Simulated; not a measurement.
**Mg(CN)2 (C2MgN2): a spread of methods and bases**

How do the results and run time of Mg(CN)2 (C2MgN2) respond when the settings are drawn wide?

Program: an electronic-structure code, Gaussian basis. Level of theory: the settings change from run to run. These are calculated values, not measurements.

## Step 1: The relaxed structure

The geometry comes from an earlier relaxation with PBE0-D4/def2-SVP; it is a stationary point.

5 atoms, charge 0, spin multiplicity 1.

Atoms are counted from 1 here; the program's logs count them from 0.

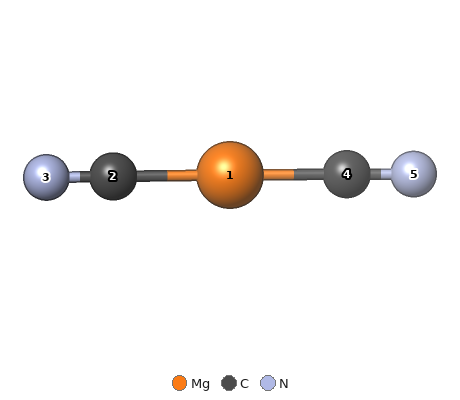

The geometry (magnesium orange, carbon dark grey, nitrogen light blue); atoms are numbered from 1 in the order of the file.

## Step 2: RPBE/pcseg-2

This run has atoms shaken by 0.08 Å.

The input, in.yaml:

```yaml
crystal:
  periodic: [false, false, false]
  atoms:
    - {symbol: Mg, position_ang: [-0.240065, 0.062890, -0.103204]}
    - {symbol: C, position_ang: [-0.061324, -0.028599, 2.116798]}
    - {symbol: N, position_ang: [0.040823, 0.077106, 3.253151]}
    - {symbol: C, position_ang: [0.129218, -0.096130, -1.985579]}
    - {symbol: N, position_ang: [-0.022809, -0.011036, -3.258390]}
basis:
  gaussian: {orbitals: pcseg-2}
hamiltonian: {xc: {name: RPBE}}
scf: {omitted_lower_state_checks: [starts]}
```

The run is started by

```sh
$ dft run in.yaml --threads 4 --pin off --events-out ev --progress --plain --max-ram 3916MiB
```

The log of the run:

```text
Functional definition: RPBE
  name "RPBE"
  cite "Hammer, Hansen & Nørskov, Phys. Rev. B 59, 7413 (1999) doi:10.1103/PhysRevB.59.7413"
  cite "Perdew, Burke & Ernzerhof, Phys. Rev. Lett. 77, 3865 (1996) doi:10.1103/PhysRevLett.77.3865"
  parameter kappa = 0.804
  parameter beta = 0.06672455060314922
  exchange = rpbe_x(kappa = kappa, mu = beta*pi^2/3)
  correlation = pbe_c(beta = beta)
these checks for a lower state are left out or cut short: starts
841 factors; their error is unknown
mean field evaluation 1: about -10486.5712 eV, gradient 7.1e1 eV
mean field evaluation 2: about -10331.4919 eV, gradient 2.0e2 eV
mean field evaluation 4: about -10496.5282 eV, gradient 3.5e1 eV
mean field evaluation 8: about -10499.0683 eV, gradient 4.3e-1 eV
mean field evaluation 16: about -10499.0188 eV, gradient 6.1e-5 eV
mean field -10499.01877847 eV, -385.8318236181 hartree, gradient 6.1e-5 eV, S^2 0.000000; 0 other end points of the search recorded, 0 dependent functions left out
reference -10499.01882125 eV, -385.8318251904 hartree; 19, 19 occupied and 120, 120 virtual orbitals, 841 factors
Total energy: -10499.01882125 eV, -385.8318251904 hartree
Checks for a lower state left out: starts
```

Run time: 0.7 s. Hardware: 4 threads of AMD EPYC 7B13, shared host.

## Step 3: HSE06/cc-pVDZ

The input, in.yaml:

```yaml
crystal:
  periodic: [false, false, false]
  atoms:
    - {symbol: Mg, position_ang: [0.006641, 0.002830, -0.000029]}
    - {symbol: C, position_ang: [0.007151, 0.011368, 2.032577]}
    - {symbol: N, position_ang: [0.002449, 0.018171, 3.195657]}
    - {symbol: C, position_ang: [-0.003359, -0.009704, -2.032603]}
    - {symbol: N, position_ang: [-0.012882, -0.022666, -3.195603]}
basis:
  gaussian: {orbitals: cc-pVDZ}
hamiltonian: {xc: {name: HSE06}}
scf: {omitted_lower_state_checks: [starts]}
output: {forces: true}
```

The command is unchanged.

The log of the run, cut to the lines that bear on the results:

```text
Functional definition: HSE06
  name "HSE06"
  cite "Heyd, Scuseria & Ernzerhof, J. Chem. Phys. 118, 8207 (2003) doi:10.1063/1.1564060"
  cite "Krukau, Vydrov, Izmaylov & Scuseria, J. Chem. Phys. 125, 224106 (2006) doi:10.1063/1.2404663"
  cite "Heyd & Scuseria, J. Chem. Phys. 120, 7274 (2004) doi:10.1063/1.1668634"
  cite "Ernzerhof & Perdew, J. Chem. Phys. 109, 3313 (1998) doi:10.1063/1.476928"
  cite "Perdew, Burke & Ernzerhof, Phys. Rev. Lett. 77, 3865 (1996) doi:10.1103/PhysRevLett.77.3865"
  parent pbe
[...]
  # The whole range is PBE's own exchange, as in plane waves. The composition of these papers is wPBEh.
[...]
706 factors; integrals over basis functions are off by at most 8.8e-4 eV
72 factors; integrals over basis functions are off by at most 2.2e-6 eV
[...]
mean field -10488.76770691 eV, -385.4551036867 hartree, gradient 2.7e-5 eV, S^2 0.000000; 0 other end points of the search recorded, 0 dependent functions left out
[...]
reference -10488.76775271 eV, -385.4551053699 hartree; 19, 19 occupied and 55, 55 virtual orbitals, 706 factors
Total energy: -10488.76775271 eV, -385.4551053699 hartree
Atom 0 at     0.006641     0.002830    -0.000029 Å, force    -0.001462    -0.000561    -0.000166 eV/Å
Atom 1 at     0.007151     0.011368     2.032577 Å, force     0.000355     0.000244    -0.351452 eV/Å
Atom 2 at     0.002449     0.018171     3.195657 Å, force     0.000458     0.001612     0.447727 eV/Å
Atom 3 at    -0.003359    -0.009704    -2.032603 Å, force     0.002628     0.000938     0.351397 eV/Å
Atom 4 at    -0.012882    -0.022666    -3.195603 Å, force    -0.001979    -0.002232    -0.447505 eV/Å
Dipole moment:     0.008969     0.003814    -0.000035 e Å
Checks for a lower state left out: starts
```

Run time: 0.9 s. Hardware: 4 threads of AMD EPYC 7B13, shared host.

Largest force 0.448 eV/Å, dipole 0.05 D.

## Step 4: rPW86-PBE/ANO-RCC-VTZP

in.yaml, as its differences from that of step 3:

```diff
@@ -9,5 +9,4 @@
 basis:
-  gaussian: {orbitals: cc-pVDZ}
-hamiltonian: {xc: {name: HSE06}}
+  gaussian: {orbitals: ANO-RCC-VTZP}
+hamiltonian: {xc: {name: rPW86-PBE}}
 scf: {omitted_lower_state_checks: [starts]}
-output: {forces: true}
```

The command is unchanged.

The log of the run:

```text
Functional definition: rPW86-PBE
  name "rPW86-PBE"
  cite "Murray, Lee & Langreth, J. Chem. Theory Comput. 5, 2754 (2009) doi:10.1021/ct900365q"
  cite "Perdew, Burke & Ernzerhof, Phys. Rev. Lett. 77, 3865 (1996) doi:10.1103/PhysRevLett.77.3865"
  parent pbe
  exchange = rpw86_x
  correlation = pbe_c
these checks for a lower state are left out or cut short: starts
1222 factors; their error is unknown
mean field evaluation 1: about -10514.8467 eV, gradient 7.8e1 eV
mean field evaluation 2: about -10390.2973 eV, gradient 2.0e2 eV
mean field evaluation 4: about -10526.3950 eV, gradient 3.4e1 eV
mean field evaluation 8: about -10528.6955 eV, gradient 1.7e-1 eV
mean field evaluation 16: about -10528.6628 eV, gradient 2.5e-4 eV
mean field -10528.66275671 eV, -386.9212197251 hartree, gradient 2.2e-5 eV, S^2 0.000000; 0 other end points of the search recorded, 0 dependent functions left out
reference -10528.66290320 eV, -386.9212251086 hartree; 19, 19 occupied and 135, 135 virtual orbitals, 1222 factors
Total energy: -10528.66290320 eV, -386.9212251086 hartree
Relativity: scalar
Checks for a lower state left out: starts
```

It took 4.2 s on 4 threads of AMD EPYC 7B13, shared host.

## Step 5: BHLYP/ANO-RCC-VTZP

This run has atoms shaken by 0.08 Å, density fitting with def2-universal-jkfit, a grid of angular degree 11, the search for lower states set to full.

The input, in.yaml:

```yaml
crystal:
  periodic: [false, false, false]
  atoms:
    - {symbol: Mg, position_ang: [-0.094527, -0.087636, -0.115460]}
    - {symbol: C, position_ang: [0.176276, -0.126968, 2.110067]}
    - {symbol: N, position_ang: [0.012372, -0.119168, 3.037893]}
    - {symbol: C, position_ang: [0.049352, -0.065518, -2.011049]}
    - {symbol: N, position_ang: [0.094633, -0.118210, -3.261762]}
basis:
  gaussian: {orbitals: ANO-RCC-VTZP, fitting: {mean_field: def2-universal-jkfit}, final_grid: {core_spheres: 5, valence_spheres: 4, degree: 11}}
hamiltonian: {xc: {name: BHLYP}}
scf: {lower_state_search: full}
```

The command is unchanged.

The log of the run:

```text
Functional definition: BHLYP
  name "BHLYP"
  cite "Becke, J. Chem. Phys. 98, 1372 (1993) doi:10.1063/1.464304"
  cite "Becke, Phys. Rev. A 38, 3098 (1988) doi:10.1103/PhysRevA.38.3098"
  cite "Lee, Yang & Parr, Phys. Rev. B 37, 785 (1988) doi:10.1103/PhysRevB.37.785"
  parameter a = 0.5
  exchange = (1 - a)*b88_x + a*exact_x
  correlation = lyp_c
416 factors; integrals over basis functions are off by at most 1.4e0 eV
mean field evaluation 1: about -10493.2515 eV, gradient 6.9e1 eV
mean field evaluation 2: about -10493.2515 eV, gradient 6.9e1 eV
mean field evaluation 4: about -10501.9108 eV, gradient 2.3e1 eV
mean field evaluation 8: about -10503.0392 eV, gradient 1.1e-1 eV
mean field evaluation 16: about -10503.0391 eV, gradient 5.0e-5 eV
mean field -10503.03914330 eV, -385.9795693005 hartree, gradient 5.0e-5 eV, S^2 0.000000; 0 other end points of the search recorded, 0 dependent functions left out
reference -10503.03938939 eV, -385.9795783443 hartree; 19, 19 occupied and 135, 135 virtual orbitals, 416 factors
Total energy: -10503.03938939 eV, -385.9795783443 hartree
Relativity: scalar
```

Run time: 1.4 s. Hardware: 4 threads of AMD EPYC 7B13, shared host.

## Step 6: All runs side by side

```
                 level  charge  multiplicity  geometry  functions  energy (eV)   time
          RPBE/pcseg-2       0             1    shaken        139   -10499.019  0.7 s
         HSE06/cc-pVDZ       0             1   relaxed         74   -10488.768  0.9 s
rPW86-PBE/ANO-RCC-VTZP       0             1   relaxed        154   -10528.663  4.2 s
    BHLYP/ANO-RCC-VTZP       0             1    shaken        154   -10503.039  1.4 s
```

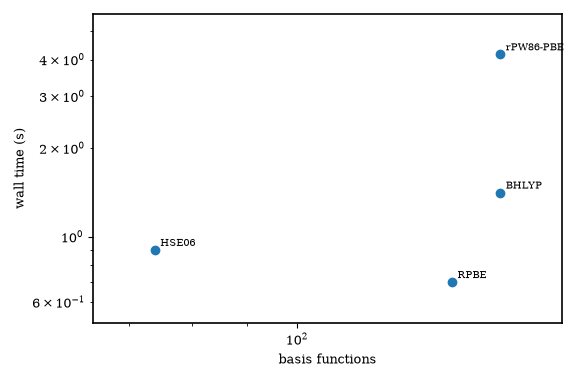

Wall time against the number of basis functions (shared host).

## Step 7: What came out

| quantity | value |
| --- | --- |
| runs | 4 |
| quickest | RPBE/pcseg-2, 0.7 s |
| slowest | rPW86-PBE/ANO-RCC-VTZP, 4.2 s |
| spread of total energies, same state and geometry | 39.9 eV |

**Reading.** rPW86-PBE/ANO-RCC-VTZP took 6 times as long as RPBE/pcseg-2. The jobs differ in tasks and options as well as level. Total energies at one charge and spin differ by 40 eV between levels, so only differences within one level mean anything. Some of these runs are scalar-relativistic and others not, which shifts the totals of all-electron atoms past neon by several eV an atom and more; core potentials, where a basis has them, take the core out of the total altogether. At the PBE0-D4/def2-SVP geometry and in the same state, the sound runs without point charges leave forces up to 0.45 eV/Å (HSE06/cc-pVDZ).
